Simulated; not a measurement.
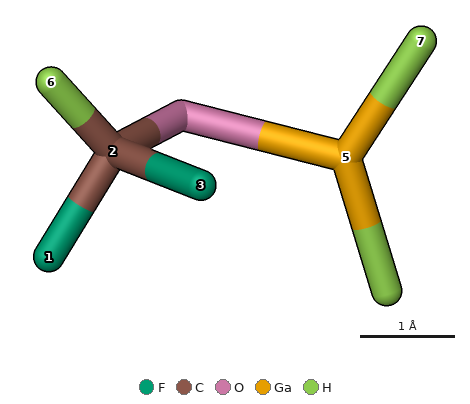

The starting structure (stick view, seen at a tilt; atoms are numbered from 1 in the order of the input). Sticks mark near contacts.

## Run report: CH₃F₂GaO, molecular dynamics

System: CH₃F₂GaO.
Method: RKS PBE-d4/6-31G*.

The geometry comes from this level: PBE0-D4/def2-TZVP. Figures and captions count atoms from 1; the log counts them from 0 in places.

**The input**
```yaml
crystal:
  periodic: [false, false, false]
  atoms:
    - {symbol: F, position_ang: [-0.259399, -1.213667, 1.692200]}
    - {symbol: C, position_ang: [0.344724, -0.180098, 1.073513]}
    - {symbol: F, position_ang: [0.962570, -0.801549, -0.105412]}
    - {symbol: O, position_ang: [-0.466660, 0.724675, 0.621499]}
    - {symbol: Ga, position_ang: [-0.510935, 0.428046, -1.243966]}
    - {symbol: H, position_ang: [1.186591, 0.151472, 1.688088]}
    - {symbol: H, position_ang: [0.343205, 1.469098, -2.019002]}
    - {symbol: H, position_ang: [-1.600087, -0.577986, -1.706930]}
basis:
  gaussian: {orbitals: "6-31G*"}
hamiltonian: {xc: {name: PBE}, dispersion: d4}
md: {timestep: 0.5 fs, n_steps: 20, ensemble: nvt_langevin, temperature: 500, initial_velocities: maxwell_boltzmann, friction: 0.01, seed: 405}
```

Launched with:
```bash
dft run in.yaml --threads 4 --pin off --events-out ev --progress --plain --max-ram 10444MiB
```

**What the program printed**
```
Functional definition: PBE
  name "PBE"
  cite "Perdew, Burke & Ernzerhof, Phys. Rev. Lett. 77, 3865 (1996) doi:10.1103/PhysRevLett.77.3865"
  parent pbe
  parameter kappa = 0.804
  parameter beta = 0.06672455060314922
  exchange = pbe_x(kappa = kappa, mu = beta*pi^2/3)
  correlation = pbe_c(beta = beta)
1082 factors; their error is unknown
mean field evaluation 1: about -60915.5443 eV, gradient 6.0e1 eV
mean field evaluation 2: about -60889.5428 eV, gradient 1.3e2 eV
mean field evaluation 4: about -60920.8344 eV, gradient 1.1e1 eV
mean field evaluation 8: about -60921.0008 eV, gradient 2.0e-1 eV
mean field evaluation 16: about -60920.9524 eV, gradient 1.6e-4 eV
mean field -60920.95236268 eV, -2238.8037056240 hartree, gradient 3.1e-5 eV, S^2 0.000000; 0 other end points of the search recorded, 0 dependent functions left out
the calculation of the forces begins
reference -60920.95241386 eV, -2238.8037075046 hartree; 33, 33 occupied and 68, 68 virtual orbitals, 1082 factors
md step     0: t =     0.00 fs  T =   437.5 K  F+E_penalty+E_count = -60921.10034355 eV  E_kin = 0.452410 eV  (27 SCF iters)
these checks for a lower state are left out or cut short: starts, cluster_reference, orbital_swaps, neighbouring_geometries, increment
1082 factors; their error is unknown
mean field -60920.94472280 eV, -2238.8034248636 hartree, gradient 1.8e-5 eV, S^2 0.000000; 0 other end points of the search recorded, 0 dependent functions left out
[... from here on the field's lines of each further geometry are left out, up to the last ...]
md step     1: t =     0.50 fs  T =   437.0 K  F+E_penalty+E_count = -60921.09275346 eV  E_kin = 0.451913 eV  (31 SCF iters, 3 dispersion substeps)
md step     2: t =     1.00 fs  T =   432.1 K  F+E_penalty+E_count = -60921.07993992 eV  E_kin = 0.446855 eV  (31 SCF iters, 3 dispersion substeps)
md step     3: t =     1.50 fs  T =   438.3 K  F+E_penalty+E_count = -60921.06585645 eV  E_kin = 0.453267 eV  (30 SCF iters, 3 dispersion substeps)
md step     4: t =     2.00 fs  T =   424.2 K  F+E_penalty+E_count = -60921.05319413 eV  E_kin = 0.438689 eV  (29 SCF iters, 3 dispersion substeps)
md step     5: t =     2.50 fs  T =   419.8 K  F+E_penalty+E_count = -60921.04089427 eV  E_kin = 0.434089 eV  (30 SCF iters, 3 dispersion substeps)
md step     6: t =     3.00 fs  T =   402.4 K  F+E_penalty+E_count = -60921.02710108 eV  E_kin = 0.416085 eV  (31 SCF iters, 3 dispersion substeps)
md step     7: t =     3.50 fs  T =   437.0 K  F+E_penalty+E_count = -60921.01204471 eV  E_kin = 0.451886 eV  (30 SCF iters, 3 dispersion substeps)
md step     8: t =     4.00 fs  T =   415.8 K  F+E_penalty+E_count = -60920.99630928 eV  E_kin = 0.429961 eV  (30 SCF iters, 3 dispersion substeps)
md step     9: t =     4.50 fs  T =   384.7 K  F+E_penalty+E_count = -60920.97917296 eV  E_kin = 0.397784 eV  (30 SCF iters, 3 dispersion substeps)
md step    10: t =     5.00 fs  T =   359.2 K  F+E_penalty+E_count = -60920.96190298 eV  E_kin = 0.371443 eV  (30 SCF iters, 3 dispersion substeps)
md step    11: t =     5.50 fs  T =   348.6 K  F+E_penalty+E_count = -60920.94694312 eV  E_kin = 0.360484 eV  (30 SCF iters, 3 dispersion substeps)
md step    12: t =     6.00 fs  T =   328.1 K  F+E_penalty+E_count = -60920.93399748 eV  E_kin = 0.339242 eV  (30 SCF iters, 3 dispersion substeps)
md step    13: t =     6.50 fs  T =   329.8 K  F+E_penalty+E_count = -60920.92277227 eV  E_kin = 0.341048 eV  (30 SCF iters, 3 dispersion substeps)
md step    14: t =     7.00 fs  T =   323.1 K  F+E_penalty+E_count = -60920.91364772 eV  E_kin = 0.334097 eV  (30 SCF iters, 3 dispersion substeps)
md step    15: t =     7.50 fs  T =   332.4 K  F+E_penalty+E_count = -60920.90822397 eV  E_kin = 0.343699 eV  (30 SCF iters, 3 dispersion substeps)
md step    16: t =     8.00 fs  T =   295.0 K  F+E_penalty+E_count = -60920.90572526 eV  E_kin = 0.305031 eV  (30 SCF iters, 3 dispersion substeps)
md step    17: t =     8.50 fs  T =   303.7 K  F+E_penalty+E_count = -60920.90493593 eV  E_kin = 0.314050 eV  (30 SCF iters, 3 dispersion substeps)
md step    18: t =     9.00 fs  T =   309.1 K  F+E_penalty+E_count = -60920.90502061 eV  E_kin = 0.319640 eV  (30 SCF iters, 3 dispersion substeps)
md step    19: t =     9.50 fs  T =   310.1 K  F+E_penalty+E_count = -60920.90552658 eV  E_kin = 0.320647 eV  (30 SCF iters, 3 dispersion substeps)
the calculation of the forces begins
reference -60920.75843148 eV, -2238.7965787836 hartree; 33, 33 occupied and 68, 68 virtual orbitals, 1082 factors
1082 factors; their error is unknown
mean field evaluation 192: about -60920.8066 eV, gradient 2.7e-2 eV
mean field -60920.75838021 eV, -2238.7965768996 hartree, gradient 2.2e-5 eV, S^2 0.000000; 1 other end points of the search recorded, 0 dependent functions left out
the calculation of the forces begins
reference -60920.75843148 eV, -2238.7965787836 hartree; 33, 33 occupied and 68, 68 virtual orbitals, 1082 factors
md step    20: t =    10.00 fs  T =   293.9 K  F+E_penalty+E_count = -60920.90582235 eV  E_kin = 0.303944 eV  (28 SCF iters, 3 dispersion substeps)
```

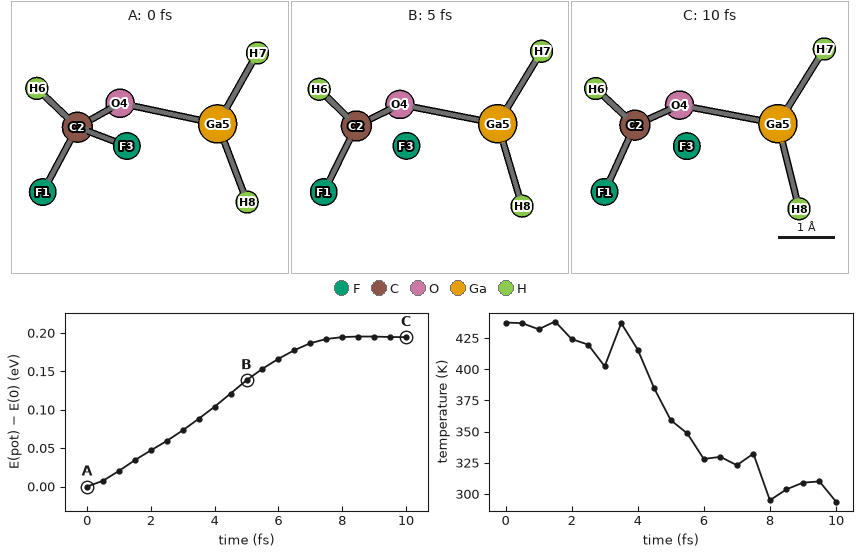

Frames of the molecular dynamics (ball-and-stick, seen at a tilt) above the curves, on which the letters mark them. The trajectory kept here has 21 frames over 10 fs. The temperature starts at 438 K, ranges from 294 to 438 K and averages 321 K over the second half. The potential energy ends 0.195 eV above its first value. After an unweighted best fit of the last frame on the first, the root-mean-square displacement is 0.13 Å, and H7 has moved furthest (0.21 Å).

```
Total energy: -60920.90587361 eV, -2238.8019971822 hartree
Atom 0 at    -0.273949    -1.147329     1.700567 Å, force     0.851527    -0.423302     0.737619 eV/Å
Atom 1 at     0.408426    -0.125891     1.109577 Å, force    -1.256975    -1.014166    -1.230355 eV/Å
Atom 2 at     1.037663    -0.799117    -0.120646 Å, force    -0.057757     0.286411    -0.179287 eV/Å
Atom 3 at    -0.485337     0.702092     0.621276 Å, force     0.897145     1.283886     0.537716 eV/Å
Atom 4 at    -0.537018     0.411599    -1.249831 Å, force    -0.091725    -0.444689    -0.204493 eV/Å
Atom 5 at     1.338428     0.150821     1.649430 Å, force    -0.570968     0.312034     0.248812 eV/Å
Atom 6 at     0.033151     1.652275    -2.081602 Å, force    -0.045812    -0.379012     0.192319 eV/Å
Atom 7 at    -1.535962    -0.800916    -1.570294 Å, force     0.274564     0.378838    -0.102332 eV/Å
Dipole moment:     0.178688     0.155252    -0.143234 e Å
```

**Trajectory as extended XYZ (Å, eV, eV/Å), 12 of the 21 frames kept, from step=0 to step=20**
```
8
Properties=species:S:1:pos:R:3:forces:R:3 step=0 time_fs=0.0 energy=-60921.10034 temperature=437.5
F    -0.2594   -1.2137    1.6922   -0.3824  -0.6813   0.4671
C     0.3447   -0.1801    1.0735    0.3077  -0.0317   0.2575
F     0.9626   -0.8015   -0.1054    0.4129  -0.3323  -0.7250
O    -0.4667    0.7247    0.6215   -0.6886   1.0254   0.1424
Ga   -0.5109    0.4280   -1.2440    0.1089  -0.1685  -0.1914
H     1.1866    0.1515    1.6881    0.3045   0.1712   0.2357
H     0.3432    1.4691   -2.0190    0.1024   0.1484  -0.1095
H    -1.6001   -0.5780   -1.7069   -0.1655  -0.1312  -0.0767
8
Properties=species:S:1:pos:R:3:forces:R:3 step=2 time_fs=1.0 energy=-60921.07994 temperature=432.1
F    -0.2620   -1.2074    1.6936   -0.2782  -0.5981   0.5119
C     0.3478   -0.1723    1.0788   -0.0878  -0.5755  -0.2984
F     0.9710   -0.8023   -0.1064    0.3150  -0.2978  -0.7701
O    -0.4663    0.7201    0.6191   -0.6913   1.2383   0.2377
Ga   -0.5137    0.4266   -1.2439    0.0865  -0.2945  -0.1895
H     1.2021    0.1342    1.6561    0.6693   0.4554   0.7140
H     0.3077    1.4832   -2.0266    0.1316   0.1769  -0.1237
H    -1.5927   -0.6020   -1.6876   -0.1451  -0.1046  -0.0819
8
Properties=species:S:1:pos:R:3:forces:R:3 step=4 time_fs=2.0 energy=-60921.05319 temperature=424.2
F    -0.2640   -1.2009    1.6951   -0.1586  -0.4978   0.5443
C     0.3508   -0.1637    1.0826   -0.1059  -1.0053  -0.5006
F     0.9792   -0.8022   -0.1074    0.2157  -0.2728  -0.8483
O    -0.4663    0.7159    0.6181   -0.7050   1.4644   0.2914
Ga   -0.5167    0.4256   -1.2440    0.0695  -0.4060  -0.2066
H     1.2291    0.1191    1.6292    0.6536   0.5963   0.9139
H     0.2743    1.4999   -2.0338    0.1332   0.1734  -0.1159
H    -1.5855   -0.6277   -1.6698   -0.1024  -0.0522  -0.0781
8
Properties=species:S:1:pos:R:3:forces:R:3 step=5 time_fs=2.5 energy=-60921.04089 temperature=419.8
F    -0.2648   -1.1974    1.6957   -0.0978  -0.4572   0.5630
C     0.3524   -0.1596    1.0841    0.0208  -1.1469  -0.4943
F     0.9833   -0.8022   -0.1076    0.1695  -0.2590  -0.8849
O    -0.4667    0.7140    0.6179   -0.7091   1.5675   0.3029
Ga   -0.5181    0.4251   -1.2440    0.0486  -0.4668  -0.2185
H     1.2447    0.1146    1.6187    0.5054   0.6079   0.9153
H     0.2565    1.5082   -2.0378    0.1354   0.1719  -0.1114
H    -1.5817   -0.6413   -1.6621   -0.0728  -0.0175  -0.0720
8
Properties=species:S:1:pos:R:3:forces:R:3 step=7 time_fs=3.5 energy=-60921.01205 temperature=437.0
F    -0.2661   -1.1902    1.6957    0.0094  -0.4145   0.6250
C     0.3558   -0.1522    1.0878    0.3845  -1.3209  -0.4440
F     0.9917   -0.8018   -0.1078    0.0918  -0.2322  -0.9487
O    -0.4671    0.7102    0.6174   -0.6952   1.7469   0.3339
Ga   -0.5211    0.4241   -1.2439    0.0125  -0.5639  -0.2569
H     1.2780    0.1083    1.6019    0.0768   0.5825   0.8366
H     0.2220    1.5281   -2.0445    0.1201   0.1370  -0.0863
H    -1.5762   -0.6678   -1.6469    0.0001   0.0651  -0.0596
8
Properties=species:S:1:pos:R:3:forces:R:3 step=9 time_fs=4.5 energy=-60920.97917 temperature=384.7
F    -0.2683   -1.1831    1.6958    0.1386  -0.3531   0.6633
C     0.3604   -0.1452    1.0911    0.7890  -1.3921  -0.3372
F     1.0001   -0.8018   -0.1080    0.0196  -0.1894  -0.9670
O    -0.4678    0.7080    0.6163   -0.5984   1.8376   0.3900
Ga   -0.5240    0.4228   -1.2441    0.0148  -0.5787  -0.3274
H     1.3132    0.1061    1.5926   -0.4949   0.5023   0.6575
H     0.1894    1.5516   -2.0542    0.0683   0.0362  -0.0199
H    -1.5714   -0.6928   -1.6291    0.0630   0.1372  -0.0591
8
Properties=species:S:1:pos:R:3:forces:R:3 step=11 time_fs=5.5 energy=-60920.94694 temperature=348.6
F    -0.2707   -1.1763    1.6965    0.2939  -0.2949   0.6836
C     0.3670   -0.1391    1.0945    0.8628  -1.4351  -0.3449
F     1.0080   -0.8021   -0.1086   -0.0340  -0.1261  -0.9266
O    -0.4696    0.7062    0.6164   -0.4176   1.8452   0.4287
Ga   -0.5266    0.4210   -1.2447    0.0164  -0.5538  -0.3704
H     1.3391    0.1079    1.5892   -0.8586   0.4456   0.5382
H     0.1581    1.5749   -2.0641    0.0188  -0.0782   0.0535
H    -1.5675   -0.7146   -1.6141    0.1182   0.1973  -0.0620
8
Properties=species:S:1:pos:R:3:forces:R:3 step=13 time_fs=6.5 energy=-60920.92277 temperature=329.8
F    -0.2726   -1.1697    1.6968    0.4348  -0.2833   0.7053
C     0.3749   -0.1343    1.0984    0.7123  -1.4049  -0.4402
F     1.0160   -0.8020   -0.1104   -0.0776  -0.0399  -0.8279
O    -0.4724    0.7050    0.6179   -0.1620   1.7769   0.4559
Ga   -0.5288    0.4190   -1.2456    0.0197  -0.5075  -0.3767
H     1.3562    0.1109    1.5936   -1.0674   0.4034   0.4291
H     0.1293    1.5975   -2.0724   -0.0251  -0.1935   0.1229
H    -1.5630   -0.7347   -1.6008    0.1654   0.2489  -0.0685
8
Properties=species:S:1:pos:R:3:forces:R:3 step=15 time_fs=7.5 energy=-60920.90822 temperature=332.4
F    -0.2734   -1.1630    1.6971    0.5704  -0.2977   0.7205
C     0.3840   -0.1303    1.1013    0.3290  -1.3466  -0.5960
F     1.0234   -0.8009   -0.1132   -0.0953   0.0489  -0.6920
O    -0.4762    0.7036    0.6192    0.1253   1.6779   0.4779
Ga   -0.5310    0.4169   -1.2467    0.0146  -0.4488  -0.3720
H     1.3625    0.1175    1.6027   -1.0855   0.3784   0.3561
H     0.1018    1.6187   -2.0803   -0.0637  -0.3072   0.1875
H    -1.5571   -0.7550   -1.5867    0.2052   0.2950  -0.0820
8
Properties=species:S:1:pos:R:3:forces:R:3 step=16 time_fs=8.0 energy=-60920.90572 temperature=295.0
F    -0.2735   -1.1598    1.6975    0.6362  -0.3113   0.7260
C     0.3890   -0.1288    1.1027    0.0444  -1.2917  -0.7097
F     1.0267   -0.8003   -0.1145   -0.0931   0.0942  -0.6057
O    -0.4784    0.7031    0.6196    0.2860   1.6050   0.4962
Ga   -0.5321    0.4158   -1.2472    0.0072  -0.4170  -0.3627
H     1.3612    0.1231    1.6093   -1.0243   0.3655   0.3328
H     0.0885    1.6286   -2.0835   -0.0775  -0.3575   0.2134
H    -1.5539   -0.7643   -1.5804    0.2212   0.3127  -0.0904
8
Properties=species:S:1:pos:R:3:forces:R:3 step=18 time_fs=9.0 energy=-60920.90502 temperature=309.1
F    -0.2741   -1.1534    1.6989    0.7584  -0.3523   0.7358
C     0.3989   -0.1267    1.1064   -0.6118  -1.1712  -0.9827
F     1.0323   -0.7999   -0.1173   -0.0782   0.1919  -0.4011
O    -0.4822    0.7022    0.6204    0.6041   1.4490   0.5287
Ga   -0.5345    0.4137   -1.2485   -0.0191  -0.3913  -0.3042
H     1.3524    0.1362    1.6270   -0.8161   0.3411   0.2979
H     0.0614    1.6437   -2.0854   -0.0784  -0.4047   0.2285
H    -1.5448   -0.7822   -1.5728    0.2412   0.3376  -0.1028
8
Properties=species:S:1:pos:R:3:forces:R:3 step=20 time_fs=10.0 energy=-60920.90582 temperature=293.9
F    -0.2739   -1.1473    1.7006    0.8515  -0.4233   0.7376
C     0.4084   -0.1259    1.1096   -1.2570  -1.0142  -1.2304
F     1.0377   -0.7991   -0.1206   -0.0578   0.2864  -0.1793
O    -0.4853    0.7021    0.6213    0.8971   1.2839   0.5377
Ga   -0.5370    0.4116   -1.2498   -0.0917  -0.4447  -0.2045
H     1.3384    0.1508    1.6494   -0.5710   0.3120   0.2488
H     0.0332    1.6523   -2.0816   -0.0458  -0.3790   0.1923
H    -1.5360   -0.8009   -1.5703    0.2746   0.3788  -0.1023
```

**Key numbers**

```csv
quantity,value
outcome,finished
mean temperature over the second half,321 K
trajectory,"20 steps, 10 fs"
ensemble,nvt_langevin
temperature in the input,500 K
time step,0.5 fs
potential energy (last step),−60920.9059 eV
mean-field energy (last step),−60920.7584 eV
dispersion energy (last step),−0.1474 eV
SCF solution under orbital rotations (last step),stable
largest force (length of the vector) (last step),2.030 eV/Å
dipole moment (last step),1.33 D
hardware,"4 threads of Arm Neoverse V2, 23 GiB of memory available, shared host"
wall time,20 s (CPU time 71 s)
peak memory,0.4 GiB
```

**Remarks**

So short a trajectory is not equilibrated. The logged temperature at the start can lie below the typed one, since it is counted over all degrees of freedom. The temperature stays far from the 500 K of the thermostat over the second half: the run isn't equilibrated.
